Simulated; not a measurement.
**Li2Nb2O7 (charge −2): single-point calculation**

System: Li2Nb2O7 (defect cell, 11 atoms in the cell, total charge −2).
Method: DFT PBE, scalar-relativistic, plane waves, PAW, PAW set soft_1, no spin polarisation.

The structure derives from an entry of the Crystallography Open Database. Figures and captions count atoms from 1; the log counts them from 0 in places.

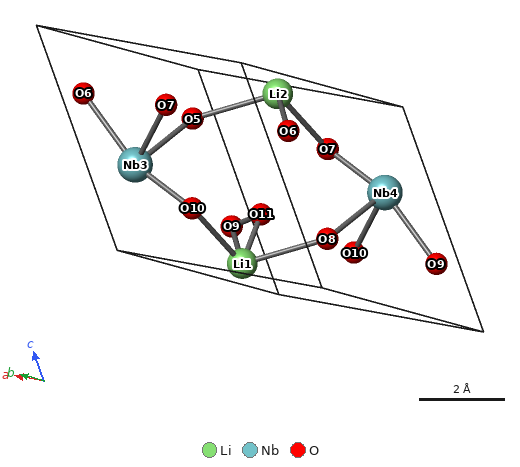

**Figure 1.** The structure (ball-and-stick view of the reduced cell, seen at an oblique angle; atoms are numbered from 1 in the order of the input).

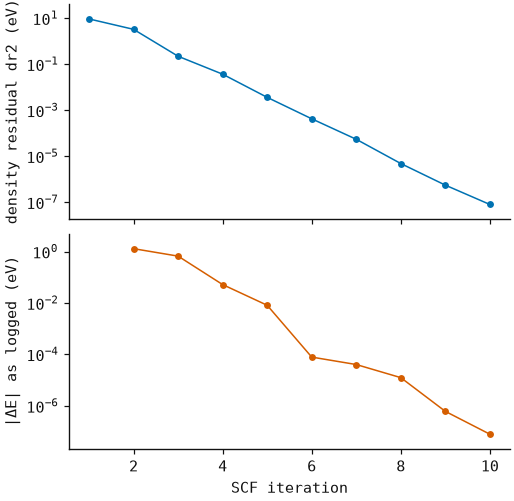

**Figure 2.** Convergence of the self-consistent field: density residual dr2 and size of the energy change against the SCF iteration. The residual falls at every step.

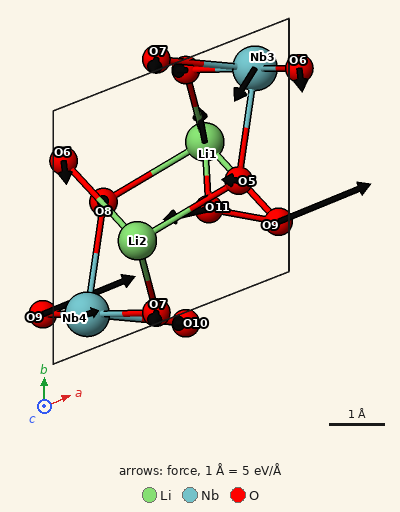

**Figure 3.** Forces on the atoms as black arrows (ball-and-stick view of the reduced cell, along the c axis; atoms are numbered from 1 in the order of the input); the smallest are left out. The largest act on O9 (9.30 eV/Å); O11 (4.67 eV/Å); Li1 (4.13 eV/Å); Nb3 (3.96 eV/Å). The geometry is not a stationary point of this energy.

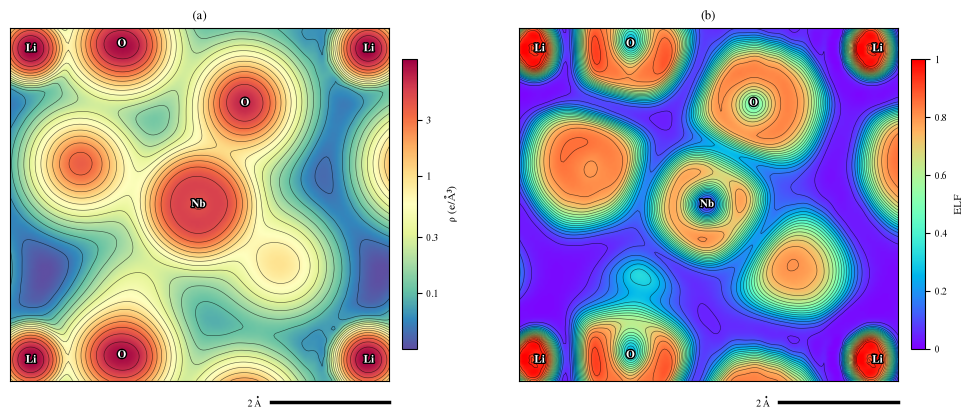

**Figure 4.** (a) valence pseudo-density; (b) electron localisation function on the (011) plane of the calculation cell. Li–O (1.54 Å): the density is about 1 e/Å³ at the midpoint; the ELF is about 0.75 at the midpoint. Nb–O (1.89 Å): the density is about 1.1 e/Å³ at the midpoint; the ELF peaks at about 0.80 in the valence shell of O, 0.6 Å from its nucleus, and drops to about 0.25 between the two atoms; no shared pair; the contact is polar. Away from the nuclei the density in this plane falls to 0.03 e/Å³ at its lowest. The strong features right at Li and Nb lie inside the PAW spheres (semicore, d or f shells) and say nothing about bonding. The fields are those of the smooth PAW valence density.

The input and output of the run follow.

### The input
```yaml
crystal:
  lattice:
    - [2.6226451464, 1.5141848812, 4.8178547294]
    - [-2.6226451464, 1.5141848812, 4.8178547294]
    - [0.0, -3.0283697625, 4.8178547294]
  atoms:
    - { symbol: Li, position: [0.3570271773, 0.3570271773, 0.3570271773] }
    - { symbol: Li, position: [0.6429728227, 0.6429728227, 0.6429728227] }
    - { symbol: Nb, position: [0.1441762401, 0.1441762401, 0.1441762401] }
    - { symbol: Nb, position: [0.8558237599, 0.8558237599, 0.8558237599] }
    - { symbol: O, position: [0.5625415202, 0.9559794318, 0.2132539474] }
    - { symbol: O, position: [0.2132539474, 0.5625415202, 0.9559794318] }
    - { symbol: O, position: [0.9559794318, 0.2132539474, 0.5625415202] }
    - { symbol: O, position: [0.4374584798, 0.0440205682, 0.7867460526] }
    - { symbol: O, position: [0.7867460526, 0.4374584798, 0.0440205682] }
    - { symbol: O, position: [0.0440205682, 0.7867460526, 0.4374584798] }
    - { symbol: O, position: [-0.3713507172, 1.3713747671, 0.3401034043] }
total_charge: -2
basis:
  ecutwfc: 420
kpoints:
  mp_grid: { grid: [6, 6, 6] }
hamiltonian:
  xc: pbe
  pseudopotentials: { kind: paw, paw: { folder: soft_1 } }
scf:
  occupations: { method: gaussian, width: 0.05 }
output:
  forces: true
  stress: true
  eigenvalues: true
  write_density: true
  write_potential: true
  elf: true
  volumetric_format: npy
```

Command:
```bash
dft run input.yaml --threads 4 --pin off --max-ram 8192MiB --backend cpu --events-out ev --progress --plain --runs-dir out
```

### The program's output
```
Engine: dft, aarch64-unknown-linux-gnu
Pseudopotentials: kind: paw
Pseudopotential: Li, paw, valence charge 3, recommended cutoff 420 eV (normal), [file]
Pseudopotential: Nb, paw, valence charge 13, recommended cutoff 420 eV (normal), [file]
Pseudopotential: O, paw, valence charge 6, recommended cutoff 420 eV (normal), [file]
Functional definition: PBE
  parameter kappa = 0.804
  parameter beta = 0.06672455060314922
  exchange = pbe_x(kappa = kappa, mu = beta*pi^2/3)
  correlation = pbe_c(beta = beta)
Crystal: 11 atoms, lattice volume = 114.795 Å³
Basis set: ecut = 420 eV, 2237 PW (Γ), exchange–correlation on 80×80×80 points (8 copies of the dense FFT grid, shifted against one another)
Bands: 49, of which v1, the nominal top of the filled ones, is band 38 counted from 1 (37 counted from 0)
Symmetry: 1 space group operations
Space group: P1 (ITA 1), of the structure as read, at distance tolerance 4.9e-5 Å
k-points: 112 of 216 (time reversal used)
Non-local potential: Li, projectors of the file, l = 0: 3, l = 1: 2, l = 2: 1
Non-local potential: Nb, projectors of the file, l = 0: 3, l = 1: 2, l = 2: 2, l = 3: 1
Non-local potential: O, projectors of the file, l = 0: 2, l = 1: 2, l = 2: 1
PAW form: soft (Blöchl's): semilocal exchange-correlation on the pseudo side does not see the compensation charge
PAW one-centre angular grid: Li, 110 points (default); XC on 96 Gauss nodes
PAW one-centre angular grid: Nb, 590 points (default); XC on 64 Gauss nodes
PAW one-centre angular grid: O, 110 points (default); XC on 64 Gauss nodes
Initial density: superposition of atomic densities (chi_scale 0.1, normalization cell, long waves kept (reshape's long-wave potential 0.04 eV rms))
Initial wavefunctions: pseudopotential atomic-orbital guess
Functional: x = pbe(κ = 0.804, μ = 0.2195149727645171), c = pbe(β = 0.06672455060314922)
SCF iter   1: F=—  HF=-13469.971913 eV  |F-HF|=—  |Δ(HF+E_count)|=         —  Δρ=8.47e-2  dr2=9.35e0  ethr=3.10e-3  ⟨swp⟩=6.1  Hψ=22356  notcnv=0  defer=8
preconditioner: auto → Kerker (q_TF=auto, 2.547 Å⁻¹)  [metal: Δε(μ)=0.004 eV  Ē_g=12.876 eV  σ=0.050 eV  W_gap=0.05  n_scr=26 (ndim 8)  ℏωp=25.9 eV  f_vac=0.000  D(μ)=6.65/eV (n_scr^D=58)]
SCF iter   2: F=—  HF=-13468.678412 eV  |F-HF|=—  |Δ(HF+E_count)|=    1.29e0  Δρ=4.69e-2  dr2=3.30e0  ethr=3.10e-3  ⟨swp⟩=2.0  Hψ=10092  notcnv=0  defer=660
SCF iter   3: F=—  HF=-13468.016752 eV  |F-HF|=—  |Δ(HF+E_count)|=   6.62e-1  Δρ=9.29e-3  dr2=2.23e-1  ethr=3.10e-3  ⟨swp⟩=2.1  Hψ=8546  notcnv=0  defer=660
SCF iter   4: F=—  HF=-13467.964823 eV  |F-HF|=—  |Δ(HF+E_count)|=   5.19e-2  Δρ=3.61e-3  dr2=3.71e-2  ethr=2.93e-4  ⟨swp⟩=2.0  Hψ=6939  notcnv=0  defer=670
SCF iter   5: F=—  HF=-13467.956697 eV  |F-HF|=—  |Δ(HF+E_count)|=   8.13e-3  Δρ=1.39e-3  dr2=3.65e-3  ethr=4.88e-5  ⟨swp⟩=2.0  Hψ=7259  notcnv=0  defer=670
SCF iter   6: F=—  HF=-13467.956619 eV  |F-HF|=—  |Δ(HF+E_count)|=   7.87e-5  Δρ=5.24e-4  dr2=4.27e-4  ethr=4.80e-6  ⟨swp⟩=2.0  Hψ=7945  notcnv=0  defer=670
SCF iter   7: F=—  HF=-13467.956659 eV  |F-HF|=—  |Δ(HF+E_count)|=   4.04e-5  Δρ=1.69e-4  dr2=5.49e-5  ethr=5.62e-7  ⟨swp⟩=2.0  Hψ=7965  notcnv=0  defer=670
SCF iter   8: F=—  HF=-13467.956672 eV  |F-HF|=—  |Δ(HF+E_count)|=   1.25e-5  Δρ=5.07e-5  dr2=4.85e-6  ethr=7.23e-8  ⟨swp⟩=2.0  Hψ=7180  notcnv=0  defer=670
SCF iter   9: F=—  HF=-13467.956672 eV  |F-HF|=—  |Δ(HF+E_count)|=   6.11e-7  Δρ=1.72e-5  dr2=5.58e-7  ethr=6.38e-9  ⟨swp⟩=2.0  Hψ=7955  notcnv=0  defer=670
SCF iter  10: F=-13467.956672 eV  HF=-13467.956672 eV  |F-HF|=1.30e-8  |Δ(HF+E_count)|=   7.90e-8  Δρ=7.02e-6  dr2=8.06e-8  ethr=1.32e-10  ⟨swp⟩=16.5  Hψ=41090  notcnv=0
SCF 1 converged in 10 iterations: F = -13467.956672 eV  dr2 = 8.06e-8
  greatest PAW one-centre occupation: 1.000 electrons in one spin orbital (limit 2), on the Li atom at site 0 (counted from 0), in its partial waves of l = 0
SCF converged after 10 iterations
Free energy (F): -13467.956672 eV
Harris-Foulkes:  -13467.956672 eV  (|F-HF|=1.30e-8)
Internal energy: -13467.947319 eV  (E = F + TS)
E sigma→0 (E₀):  -13467.951995 eV
Entropy (-TS):   -0.009354 eV (-0.850 meV/atom)
Fermi energy:    11.707432 eV
--- Per-component energies (eV) ---
  E_band       = -504.079677
  E_kinetic    = 2018.215725
  E_local      = -4984.891083  (includes V_loc(G=0)·N_el)
  E_nonlocal   = 523.349933
  E_hartree    = 1807.650930
  E_xc         = -874.863367
  E_vxc        = -1095.754087  (∫ρ·V_xc dr)
  E_paw        = -7356.797523  (= ΣΔE_a)
  E_vpaw       = -580.308082  (= ΣTr[D̂ρ^β])
  E_aug_tail   = 0.006058  (compensation charges beyond the density's cutoff)
  E_ewald      = -4600.617991
  E_smearing   = -0.009354  (= −TS)
  E_closure    = -0.000000  (closes the sum)
  E_deformation_potential = -34.114195  (in the stress; not in F)
  Σ components = -13467.956672   (vs F -13467.956672, Δ=0.00e0)
--- Forces (eV/Å), atoms counted from 1 ---
  atom   1  Li    -1.79082046    -1.68861317    -3.31019589
  atom   2  Li    -0.12302845     0.19466752    -0.12045742
  atom   3  Nb     2.05478044    -1.01810247     3.22889848
  atom   4  Nb    -0.38373126     1.05860256    -0.37403835
  atom   5  O     -0.39121895    -1.39800182     1.00845412
  atom   6  O      1.70568701     0.75263995     1.46929647
  atom   7  O     -0.01996889     0.53377225     2.62349793
  atom   8  O      0.44397380    -0.52684206    -1.16448439
  atom   9  O     -2.61231520     7.38701919    -5.01295146
  atom  10  O      1.01804675    -1.80749176    -1.45402601
  atom  11  O      0.09854287    -3.48781003     3.10596530
  max |Σ_I F_I| component: 1.60e-4 eV/Å
--- Stress (GPa, compression-positive) ---
       12.502842      -1.034884       8.515810
       -1.034859      21.821040       0.459234
        8.515820       0.459196       8.292762
  P = ⅓ Tr σ = 14.2055 GPa (142.055 kbar)
--- Band table (eV; the first three rows and the last of 112) ---
  k-point 0: bands = ["-45.7072", "-45.6216", "-36.8243", "-35.7676", "-22.5861", "-22.4222", "-22.0614", "-21.9235", "-21.8808", "-21.7019", "-15.7816", "-9.4836", "-8.7338", "-8.4883", "-8.2541", "-8.1805", "-6.2907", "1.0231", "1.2220", "1.3468", "3.5038", "3.7952", "3.9948", "4.0465", "4.2088", "4.6035", "4.8040", "5.2820", "5.4898", "5.9468", "6.1932", "6.3879", "6.5560", "6.6883", "6.8692", "8.1680", "8.3034", "11.6854", "12.0314", "12.3240", "12.3999", "12.4895", "12.7300", "14.1106", "15.3217", "15.5582", "15.8304", "16.2166", "16.4680"]
  k-point 1: bands = ["-45.7023", "-45.6266", "-36.8243", "-35.7676", "-22.5969", "-22.4049", "-22.0589", "-21.9525", "-21.8635", "-21.7020", "-15.7740", "-9.4277", "-8.7567", "-8.5454", "-8.2733", "-8.1443", "-6.2778", "0.9925", "1.2435", "1.3512", "3.3842", "3.7277", "3.8098", "4.2105", "4.3772", "4.6408", "4.7730", "5.0390", "5.8310", "5.9957", "6.0428", "6.4075", "6.4687", "6.7219", "6.8940", "8.1815", "8.3214", "11.5765", "11.8931", "12.3090", "12.4608", "12.5990", "12.8092", "14.1767", "15.1357", "15.6353", "15.8722", "16.1635", "16.5637"]
  k-point 2: bands = ["-45.6898", "-45.6393", "-36.8243", "-35.7676", "-22.6178", "-22.3616", "-22.0708", "-22.0006", "-21.8195", "-21.7141", "-15.7597", "-9.2656", "-8.7846", "-8.6158", "-8.4339", "-8.0915", "-6.2149", "0.9299", "1.2514", "1.3639", "3.2996", "3.5256", "3.7234", "4.0861", "4.5743", "4.7103", "4.9761", "5.0979", "5.6220", "5.9550", "6.1894", "6.4606", "6.5071", "6.7337", "6.7813", "8.1510", "8.4378", "11.4646", "11.6803", "12.2589", "12.4454", "12.7939", "12.9559", "14.2305", "14.9550", "15.5583", "15.8844", "16.2642", "16.8815"]
  k-point 111: bands = ["-45.7069", "-45.6219", "-36.8243", "-35.7676", "-22.5884", "-22.4241", "-22.0617", "-21.9247", "-21.8880", "-21.6929", "-15.7758", "-9.3236", "-8.7376", "-8.5264", "-8.3896", "-8.1814", "-6.2780", "1.0293", "1.2996", "1.4792", "3.6108", "3.7593", "3.8542", "4.1975", "4.3254", "4.6241", "4.7774", "5.0752", "5.1407", "5.6811", "6.1296", "6.2461", "6.4880", "6.6703", "6.8574", "8.1744", "8.4534", "11.7271", "12.0822", "12.3322", "12.4935", "12.5733", "12.7954", "15.1913", "15.5181", "15.5927", "15.7394", "16.0343", "16.6048"]
```

### Key numbers

```json
{"quantity": "outcome", "value": "converged"}
{"quantity": "electrons treated", "value": "76"}
{"quantity": "free energy", "value": "−13467.9567 eV"}
{"quantity": "Fermi energy", "value": "11.707 eV"}
{"quantity": "gap on the k-point mesh", "value": "none (metallic)"}
{"quantity": "pressure", "value": "14.21 GPa"}
{"quantity": "largest force (length of the vector)", "value": "9.302 eV/Å"}
{"quantity": "hardware", "value": "4 threads of Arm Neoverse V1, 24 GiB of memory available, shared host"}
{"quantity": "wall time", "value": "28 s (CPU time 1.9 min)"}
{"quantity": "peak memory", "value": "0.73 GiB"}
```
